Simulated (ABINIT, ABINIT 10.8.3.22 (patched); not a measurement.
# RbBr (Pm-3m): RPA correlation energy against the basis

Wanted: RPA correlation energy of RbBr (Pm-3m), with cost.

Calculated with ABINIT 10.8.3.22 (patched build); LDA and many-body steps on it, plane waves.

### Step 1. Set-up

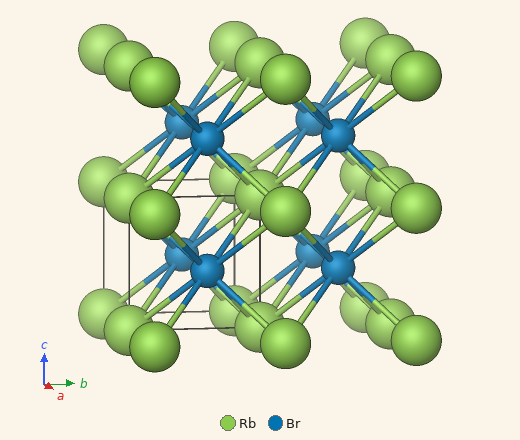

The cell as given, slightly off an axis (rubidium green, bromine blue). 2×2×2 cells are drawn. Some periodic images of atoms are drawn too.

The cell and positions are those that the Materials Project relaxed with its own functionals (PBE, PBE+U or r2SCAN), kept fixed. This is not the form that RbBr usually takes at ambient conditions.

### Step 2. Empty states on the mesh, 4×4×4 mesh, 237 bands

This step: ABINIT 10.8.3.22 (patched build); DFT, LDA, plane waves, norm-conserving pseudopotentials.

The sums over transitions need many empty states on a uniform mesh; this step solves for them.

run.abi

```
acell 3*1.0 Angstrom
rprim 
  4.126077300000 0.000000000000 0.000000000000
  0.000000000000 4.126077300000 0.000000000000
  0.000000000000 0.000000000000 4.126077300000
ntypat 2
znucl 37 35
natom 2
typat 1 2
xred 
  0.000000000000 0.000000000000 0.000000000000
  0.500000000000 0.500000000000 0.500000000000
pp_dirpath "pseudos"
pseudos "Rb.upf, Br.upf"
ecut 18
ngkpt 4 4 4
nshiftk 1
shiftk 0 0 0
kptopt 1
chksymbreak 0
iscf -2
irdden 1
istwfk *1
nband 237
nbdbuf 20
tolwfr 1e-09
nstep 60
prtvol 0
indata_prefix "in"
outdata_prefix "out"
tmpdata_prefix "tmp"
```

Command:

```bash
$ abinit run.abi > log
```

Numbers of over 12 decimals in the logs are rounded to 6 here.

The program printed:

```text
.Version 10.8.3.22 of ABINIT. v10.8.2 released Aug 2026.

 Symmetries : space group Pm -3 m (#221); Bravais cP (primitive cubic)
[... echo of the input left out ...]
== DATASET  1 ==================================================================
-   mpi_nproc: 1, omp_nthreads: -1 (-1 if OMP is not activated)

--- !DatasetInfo
iteration_state: {dtset: 1, }
dimensions: {natom: 2, nkpt: 10, mband: 237, nsppol: 1, nspinor: 1, nspden: 1, mpw: 1750, }
cutoff_energies: {ecut:  18.0, pawecutdg:  -1.0, }
electrons: {nelect:   1.60000000E+01, charge:   0.00000000E+00, occopt:   1.00000000E+00, tsmear:   1.00000000E-02, }

 Real(R)+Recip(G) space primitive vectors, cartesian coordinates (Bohr,Bohr^-1):
 R(1)=  7.7971561  0.0000000  0.0000000  G(1)=  0.1282519  0.0000000  0.0000000
 R(2)=  0.0000000  7.7971561  0.0000000  G(2)=  0.0000000  0.1282519  0.0000000
 R(3)=  0.0000000  0.0000000  7.7971561  G(3)=  0.0000000  0.0000000  0.1282519
 Unit cell volume ucvol=  4.7403312E+02 bohr^3
 Angles (23,13,12)=  9.00000000E+01  9.00000000E+01  9.00000000E+01 degrees

 getcut: wavevector=  0.0000  0.0000  0.0000  ngfft=  30  30  30
         ecut(hartree)=     18.000   => boxcut(ratio)=   2.01458

--- Pseudopotential description ------------------------------------------------
- Rb Generated using ONCVPSP code by D. R. Hamann
- 37.00000   9.00000  180309                  znucl, zion, pspdat
12 -1012 2 -1 2226                            pspcod,pspxc,lmax,lloc,mmax
     nproj     2     2     2
  pspatm : epsatm=   34.43095479
         --- l  ekb(1:nproj) -->
             0    9.016699   -0.508289
             1    3.217695   -0.387021
             2    1.152608   -1.054299
 pspatm: atomic psp has been read  and splines computed

- Br Generated using ONCVPSP code by D. R. Hamann
- 35.00000   7.00000  180309                  znucl, zion, pspdat
12 -1012 2 -1 1084                            pspcod,pspxc,lmax,lloc,mmax
     nproj     2     2     2
  pspatm : epsatm=   10.24179696
         --- l  ekb(1:nproj) -->
[...]
pspatm: atomic psp has been read  and splines computed

--------------------------------------------------------------------------------

================================================================================
 prteigrs : about to open file out_EIG
 Non-SCF case, kpt    1 (  0.00000  0.00000  0.00000), residuals and eigenvalues=
  1.40E-10  2.94E-10  1.96E-10  3.22E-10  7.33E-10  6.42E-11  2.15E-10  8.12E-10
  5.24E-10  8.71E-11  3.57E-10  1.88E-10  2.12E-10  6.07E-10  7.10E-11  3.54E-10
  1.32E-10  2.60E-10  4.26E-10  9.54E-11  2.56E-10  7.05E-10  7.22E-11  6.38E-10
[...]
1.38E-04  5.17E-04  9.21E-05  4.29E-04  9.02E-04
 -9.2222E-01 -4.6889E-01 -3.3326E-01 -3.3326E-01 -3.3326E-01 -8.1143E-03
 -8.1143E-03 -8.1143E-03  1.3270E-01  1.9317E-01  1.9317E-01  3.5873E-01
  3.5873E-01  3.5873E-01  4.5960E-01  4.5960E-01  5.2619E-01  5.2619E-01
[...]
4.2087E+00  4.2264E+00  4.2264E+00  4.2264E+00  4.3314E+00  4.3314E+00
  4.3742E+00  4.3747E+00  4.3758E+00  4.3769E+00  4.3771E+00  4.3778E+00
[...]
prteigrs : prtvol=0 or 1, do not print more k-points.

--- !ResultsGS
iteration_state: {dtset: 1, }
comment   : Summary of ground state results
lattice_vectors:
- [  7.7971561,   0.0000000,   0.0000000, ]
- [  0.0000000,   7.7971561,   0.0000000, ]
- [  0.0000000,   0.0000000,   7.7971561, ]
lattice_lengths: [   7.79716,    7.79716,    7.79716, ]
lattice_angles: [ 90.000,  90.000,  90.000, ] # degrees, (23, 13, 12)
lattice_volume:   4.7403312E+02
convergence: {deltae:  0.000E+00, res2:  0.000E+00, residm:  9.933E-10, diffor:  0.000E+00, }
etotal    :  -4.30166251E+01
entropy   :   0.00000000E+00
fermie    :  -2.27857839E-03
cartesian_stress_tensor: null
pressure_GPa: null
xred      :
- [  0.0000E+00,   0.0000E+00,   0.0000E+00, Rb]
- [  5.0000E-01,   5.0000E-01,   5.0000E-01, Br]
cartesian_forces: null
force_length_stats: {min: null, max: null, mean: null, }

 Integrated electronic density in atomic spheres:
 ------------------------------------------------
 Atom  Sphere_radius  Integrated_density
[...]
================================================================================

 ----iterations are completed or convergence reached----

 Mean square residual over all n,k,spin=   42.191E-11; max=  99.335E-11
 reduced coordinates (array xred) for    2 atoms
       0.000000000000      0.000000000000      0.000000000000
       0.500000000000      0.500000000000      0.500000000000

 cartesian coordinates (angstrom) at end:
    1      0.000000     0.000000     0.000000
    2      2.063039     2.063039     2.063039
 length scales=  1.889726125908  1.889726125908  1.889726125908 bohr
              =  1.000000000000  1.000000000000  1.000000000000 angstroms
 prteigrs : about to open file out_EIG
 Eigenvalues (hartree) for nkpt=  10  k points:
 kpt#   1, nband=237, wtk=  0.01563, kpt=  0.0000  0.0000  0.0000 (reduced coord)
[...]
4.16552    4.16869    4.16869    4.16869    4.17495    4.20873    4.20873    4.22643
   4.22643    4.22643    4.33138    4.33141    4.37421    4.37474    4.37579    4.37694
   4.37709    4.37779    4.40025    4.40442    4.41147
 prteigrs : prtvol=0 or 1, do not print more k-points.

== END DATASET(S) ==============================================================
================================================================================

 -outvars: echo values of variables after computation  --------
            nband         237
             nkpt          10
          spgroup         221
 [... the other variables as echoed above ...]

 Calculation completed.
```

Wall time 2.5 min (1 MPI rank of Arm Neoverse V1, shared host); peak memory 0.12 GiB.

This step gave:

```yaml
gap: 3.673 eV
k_of_the_valence_top: 0.5, 0.5, 0
k_of_the_conduction_bottom: 0, 0, 0
least_direct_gap: 3.832 eV
k_points_computed: 10
lowest_point_of_the_top_converged_band_above_the_valence_top: 112.6706 eV
```

On this mesh the gap is 3.673 eV.

The density comes from a self-consistent run that is not shown.

### Step 3. RPA energy: 4×4×4 mesh, 42 bands, screening to 43.5 eV

The RPA dielectric matrix is built and inverted for each q.

This step: RPA screening on LDA, plane waves, norm-conserving pseudopotentials.

Edit run.abi of step 2 so:

```diff
@@ -20,10 +20,15 @@
 chksymbreak 0
-iscf -2
-irdden 1
 istwfk *1
-nband 237
-nbdbuf 20
-tolwfr 1e-09
-nstep 60
-prtvol 0
+occopt 1
+irdwfk 1
+optdriver 3
+nband 42
+ecuteps 1.6
+inclvkb 2
+awtr 1
+symchi 1
+gwcalctyp 1
+nfreqre 0
+nfreqim 8
+gwrpacorr 1
 indata_prefix "in"
```

Command:

```bash
$ abinit run.abi > log
```

The program printed:

```text
.Version 10.8.3.22 of ABINIT. v10.8.2 released Aug 2026.

 Symmetries : space group Pm -3 m (#221); Bravais cP (primitive cubic)
[... echo of the input left out ...]
== DATASET  1 ==================================================================
-   mpi_nproc: 1, omp_nthreads: -1 (-1 if OMP is not activated)

--- !DatasetInfo
iteration_state: {dtset: 1, }
dimensions: {natom: 2, nkpt: 10, mband: 42, nsppol: 1, nspinor: 1, nspden: 1, mpw: 1750, }
cutoff_energies: {ecut:  18.0, pawecutdg:  -1.0, }
electrons: {nelect:   1.60000000E+01, charge:   0.00000000E+00, occopt:   1.00000000E+00, tsmear:   1.00000000E-02, }

 SCREENING: Calculation of the susceptibility and dielectric matrices

 Based on a program developped by R.W. Godby, V. Olevano, G. Onida, and L. Reining.
 Incorporated in ABINIT by V. Olevano, G.-M. Rignanese, and M. Torrent.
.Using double precision arithmetic ; gwpc =  8

[... cell and pseudopotentials left out ...]
--------------------------------------------------------------------------------

 ==== K-mesh for the wavefunctions ====
 Number of points in the irreducible wedge :    10
[... list of points left out ...]
 Together with 48 symmetry operations and time-reversal symmetry
 yields    64 points in the full Brillouin Zone.

 ==== Q-mesh for the screening function ====
 Number of points in the irreducible wedge :    10
[... list of points left out ...]
 Together with 48 symmetry operations and time-reversal symmetry
 yields    64 points in the full Brillouin Zone.

 setmesh: FFT mesh size selected  =    20x   20x   20
          total number of points  =         8000

 vcoul_init : cutoff-mode = AUXILIARY_FUNCTION
 q-points for optical limit:   1
     1)      0.000010    0.000020    0.000030

- screening: taking advantage of time-reversal symmetry
- Maximum band index for partially occupied states nbvw = 8
- Remaining bands to be divided among processors   nbcw = 34
- Number of bands treated by each node ~34

 Number of electrons calculated from density =   16.0000; Expected =   16.0000
 average of density, n =  0.033753
 r_s =    1.9196
 omega_plasma =   17.7219 [eV]

 calculating chi0 at frequencies [eV] :
  1    0.000000E+00    0.000000E+00
  2    0.000000E+00    1.343289E+03
  3    0.000000E+00    2.404413E+02
[...]
8    0.000000E+00    3.079585E+00
  9    0.000000E+00    5.512287E-01

--------------------------------------------------------------------------------
  q-point number  1        q = ( 0.000000, 0.000000, 0.000000) [r.l.u.]
--------------------------------------------------------------------------------
[... chi0 elements left out ...]
  [... further frequencies ...]

 For q-point:  0.000010 0.000020 0.000030
  dielectric constant =   2.8804
  dielectric constant without local fields =   3.3855

  Average fulfillment of the sum rule on Im[epsilon] for q-point    1 :     67.54  [%]
[... wings left out ...]
  q-point number  2        q = ( 0.250000, 0.000000, 0.000000) [r.l.u.]
--------------------------------------------------------------------------------
[... chi0 elements left out ...]
  [... further frequencies ...]

  Average fulfillment of the sum rule on Im[epsilon] for q-point    2 :     86.46  [%]

 [... 8 further q-points ...]
```

Elapsed: 11 s, on 1 MPI rank; peak memory 0.12 GiB.

This step gave:

```yaml
eps_infinity_with_local_fields_on_this_mesh_along_the_program_s_q_direction: 2.880
the_same_without_local_fields: 3.385
plasma_frequency: 17.72 eV
plane_waves_in_the_screening_matrix: 33
rpa_correlation_energy: -7.539 eV
```

Local fields lower ε∞ by 15 %. On a Γ-centred mesh this coarse the value itself is usually too large, while a short band sum pulls it down.

### Step 4. RPA energy: 4×4×4 mesh, 82 bands, screening to 70.7 eV

Edit run.abi of step 3 so:

```diff
@@ -24,4 +24,4 @@
 optdriver 3
-nband 42
-ecuteps 1.6
+nband 82
+ecuteps 2.6
 inclvkb 2
```

Command:

```bash
$ abinit run.abi > log
```

The program printed:

```text
.Version 10.8.3.22 of ABINIT. v10.8.2 released Aug 2026.

 Symmetries : space group Pm -3 m (#221); Bravais cP (primitive cubic)
[... echo of the input left out ...]
== DATASET  1 ==================================================================
-   mpi_nproc: 1, omp_nthreads: -1 (-1 if OMP is not activated)

--- !DatasetInfo
iteration_state: {dtset: 1, }
dimensions: {natom: 2, nkpt: 10, mband: 82, nsppol: 1, nspinor: 1, nspden: 1, mpw: 1750, }
cutoff_energies: {ecut:  18.0, pawecutdg:  -1.0, }
electrons: {nelect:   1.60000000E+01, charge:   0.00000000E+00, occopt:   1.00000000E+00, tsmear:   1.00000000E-02, }

 SCREENING: Calculation of the susceptibility and dielectric matrices

 Based on a program developped by R.W. Godby, V. Olevano, G. Onida, and L. Reining.
 Incorporated in ABINIT by V. Olevano, G.-M. Rignanese, and M. Torrent.
.Using double precision arithmetic ; gwpc =  8

[... cell and pseudopotentials left out ...]
--------------------------------------------------------------------------------

 ==== K-mesh for the wavefunctions ====
 Number of points in the irreducible wedge :    10
[...]
- Number of bands treated by each node ~74

 Number of electrons calculated from density =   16.0000; Expected =   16.0000
 average of density, n =  0.033753
 r_s =    1.9196
 omega_plasma =   17.7219 [eV]

 calculating chi0 at frequencies [eV] :
  1    0.000000E+00    0.000000E+00
  2    0.000000E+00    1.343289E+03
  3    0.000000E+00    2.404413E+02
[...]
8    0.000000E+00    3.079585E+00
  9    0.000000E+00    5.512287E-01

--------------------------------------------------------------------------------
  q-point number  1        q = ( 0.000000, 0.000000, 0.000000) [r.l.u.]
--------------------------------------------------------------------------------
[... chi0 elements left out ...]
  [... further frequencies ...]

 For q-point:  0.000010 0.000020 0.000030
  dielectric constant =   2.8599
  dielectric constant without local fields =   3.3903

  Average fulfillment of the sum rule on Im[epsilon] for q-point    1 :     81.67  [%]
[... wings left out ...]
  q-point number  2        q = ( 0.250000, 0.000000, 0.000000) [r.l.u.]
--------------------------------------------------------------------------------
[... chi0 elements left out ...]
  [... further frequencies ...]

  Average fulfillment of the sum rule on Im[epsilon] for q-point    2 :     92.38  [%]

 [... 8 further q-points ...]
```

The job ended after 46 s (1 MPI rank; peak memory 0.26 GiB).

Numbers from this step:

| Item | Value |
| --- | --- |
| ε∞ with local fields, on this mesh, along the program's q direction | 2.860 |
| the same without local fields | 3.390 |
| plasma frequency | 17.72 eV |
| plane waves in the screening matrix | 93 |
| RPA correlation energy | -12.56 eV |

### Step 5. RPA energy: 4×4×4 mesh, 144 bands, screening to 108.8 eV

Edit run.abi of step 4 so:

```diff
@@ -24,4 +24,4 @@
 optdriver 3
-nband 82
-ecuteps 2.6
+nband 144
+ecuteps 4
 inclvkb 2
```

Command:

```bash
$ abinit run.abi > log
```

The program printed:

```text
.Version 10.8.3.22 of ABINIT. v10.8.2 released Aug 2026.

 Symmetries : space group Pm -3 m (#221); Bravais cP (primitive cubic)
[... echo of the input left out ...]
== DATASET  1 ==================================================================
-   mpi_nproc: 1, omp_nthreads: -1 (-1 if OMP is not activated)

--- !DatasetInfo
iteration_state: {dtset: 1, }
dimensions: {natom: 2, nkpt: 10, mband: 144, nsppol: 1, nspinor: 1, nspden: 1, mpw: 1750, }
cutoff_energies: {ecut:  18.0, pawecutdg:  -1.0, }
[...]
[... chi0 elements left out ...]
  [... further frequencies ...]

 For q-point:  0.000010 0.000020 0.000030
  dielectric constant =   2.8571
  dielectric constant without local fields =   3.3909

  Average fulfillment of the sum rule on Im[epsilon] for q-point    1 :     89.86  [%]
[... wings left out ...]
  q-point number  2        q = ( 0.250000, 0.000000, 0.000000) [r.l.u.]
--------------------------------------------------------------------------------
[... chi0 elements left out ...]
  [... further frequencies ...]

  Average fulfillment of the sum rule on Im[epsilon] for q-point    2 :     95.81  [%]

 [... 8 further q-points ...]
```

It took 2.5 min on 1 MPI rank; peak memory 0.41 GiB.

This step gave:

| Property | Result |
| --- | --- |
| ε∞ with local fields, on this mesh, along the program's q direction | 2.857 |
| the same without local fields | 3.391 |
| plasma frequency | 17.72 eV |
| plane waves in the screening matrix | 179 |
| RPA correlation energy | -15.84 eV |

### Step 6. RPA energy: 4×4×4 mesh, 217 bands, screening to 144.2 eV

Edit run.abi of step 5 so:

```diff
@@ -24,4 +24,4 @@
 optdriver 3
-nband 144
-ecuteps 4
+nband 217
+ecuteps 5.3
 inclvkb 2
```

Command:

```bash
$ abinit run.abi > log
```

The program printed:

```text
.Version 10.8.3.22 of ABINIT. v10.8.2 released Aug 2026.

 Symmetries : space group Pm -3 m (#221); Bravais cP (primitive cubic)
[... echo of the input left out ...]
== DATASET  1 ==================================================================
-   mpi_nproc: 1, omp_nthreads: -1 (-1 if OMP is not activated)

--- !DatasetInfo
iteration_state: {dtset: 1, }
dimensions: {natom: 2, nkpt: 10, mband: 217, nsppol: 1, nspinor: 1, nspden: 1, mpw: 1750, }
cutoff_energies: {ecut:  18.0, pawecutdg:  -1.0, }
[...]
[... chi0 elements left out ...]
  [... further frequencies ...]

 For q-point:  0.000010 0.000020 0.000030
  dielectric constant =   2.8557
  dielectric constant without local fields =   3.3911

  Average fulfillment of the sum rule on Im[epsilon] for q-point    1 :     93.96  [%]
[... wings left out ...]
  q-point number  2        q = ( 0.250000, 0.000000, 0.000000) [r.l.u.]
--------------------------------------------------------------------------------
[... chi0 elements left out ...]
  [... further frequencies ...]

  Average fulfillment of the sum rule on Im[epsilon] for q-point    2 :     97.76  [%]

 [... 8 further q-points ...]
```

The job ended after 6.3 min (1 MPI rank; peak memory 0.59 GiB).

Numbers from this step:

```yaml
eps_infinity_with_local_fields_on_this_mesh_along_the_program_s_q_direction: 2.856
the_same_without_local_fields: 3.391
plasma_frequency: 17.72 eV
plane_waves_in_the_screening_matrix: 257
rpa_correlation_energy: -17.62 eV
```

### Step 7. RPA energy: 4×4×4 mesh, 82 bands, screening to 136.1 eV, 2 frequencies

Edit run.abi of step 6 so:

```diff
@@ -24,4 +24,4 @@
 optdriver 3
-nband 217
-ecuteps 5.3
+nband 82
+ecuteps 5
 inclvkb 2
@@ -31,3 +31,3 @@
 nfreqre 0
-nfreqim 8
+nfreqim 2
 gwrpacorr 1
```

Command:

```bash
$ abinit run.abi > log
```

The program printed:

```text
.Version 10.8.3.22 of ABINIT. v10.8.2 released Aug 2026.

 Symmetries : space group Pm -3 m (#221); Bravais cP (primitive cubic)
[... echo of the input left out ...]
== DATASET  1 ==================================================================
-   mpi_nproc: 1, omp_nthreads: -1 (-1 if OMP is not activated)

--- !DatasetInfo
iteration_state: {dtset: 1, }
dimensions: {natom: 2, nkpt: 10, mband: 82, nsppol: 1, nspinor: 1, nspden: 1, mpw: 1750, }
cutoff_energies: {ecut:  18.0, pawecutdg:  -1.0, }
[...]
[... chi0 elements left out ...]
  [... further frequencies ...]

 For q-point:  0.000010 0.000020 0.000030
  dielectric constant =   2.8548
  dielectric constant without local fields =   3.3903

  Average fulfillment of the sum rule on Im[epsilon] for q-point    1 :     78.84  [%]
[... wings left out ...]
  q-point number  2        q = ( 0.250000, 0.000000, 0.000000) [r.l.u.]
--------------------------------------------------------------------------------
[... chi0 elements left out ...]
  [... further frequencies ...]

  Average fulfillment of the sum rule on Im[epsilon] for q-point    2 :     91.22  [%]

 [... 8 further q-points ...]
```

It took 62 s on 1 MPI rank; peak memory 0.26 GiB.

Numbers from this step:

```
ε∞ with local fields, on this mesh, along the program's q direction : 2.855
the same without local fields                                       : 3.390
plasma frequency                                                    : 17.72 eV
plane waves in the screening matrix                                 : 251
RPA correlation energy                                              : -14.21 eV
```

### Step 8. The rungs together

Times are wall times on 1 MPI rank of Arm Neoverse V1, shared host, good to a factor of about two.

```csv
bands,cutoff (eV),plane waves,frequencies,E_c (eV/atom),time
42,43.5,33,8,-3.769,11 s
82,70.7,93,8,-6.278,46 s
144,108.8,179,8,-7.918,2.5 min
217,144.2,257,8,-8.810,6.3 min
82,136.1,251,2,-7.105,62 s
```

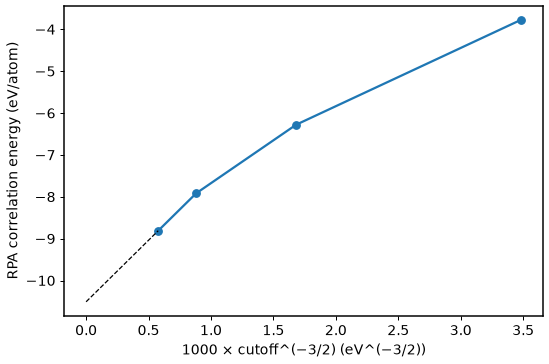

Correlation energy against the cutoff to the power −3/2; dashed, the line to the limit.

### Step 9. Summary of results

```json
{
  "4×4×4 mesh, 42 bands, screening to 43.5 eV": "-3.769 eV/atom",
  "4×4×4 mesh, 82 bands, screening to 70.7 eV": "-6.278 eV/atom",
  "4×4×4 mesh, 144 bands, screening to 108.8 eV": "-7.918 eV/atom",
  "4×4×4 mesh, 217 bands, screening to 144.2 eV": "-8.810 eV/atom",
  "limit by the two highest rungs": "-10.51 eV/atom"
}
```

In words: Rows off the diagonal of bands and cutoff are checks and stay out of the ladder. The energy is still falling: −0.893 eV/atom over the last rung. A line in cutoff^(−3/2) puts the limit near -10.51 eV/atom, 19 % beyond the top rung; the pair below gives -9.72, so the estimate is rough. The value holds the valence electrons of these pseudopotentials alone, on one mesh; differences between structures converge far faster than the total.

[Paths, hosts, dates, memory and timing lines, banners, echoed tables and standing remarks are left out of the program output.]

[Logs are printed without paths, hosts, clocks, repeated set-up lines and the standing remarks that a program may print on its own settings, such as how far it seeks lower states.]

[Runs of the session that timed out or met a known fault of the program may be left out.]

[Hosts, paths, dates, database ids (printed as entryN), source tags and the programs' standing remarks are cut or masked in the printed files.]

[G0W0 gaps are taken among the corrected bands and points alone; a level outside them can change the order at an edge.]

[Where the unnamed code stands beside ABINIT at settings called matched, ABINIT's density can come from a denser mesh and the files from another edition; pairs whose starting gaps differed by over 0.03 eV were left out, so agreement reads better than it is.]
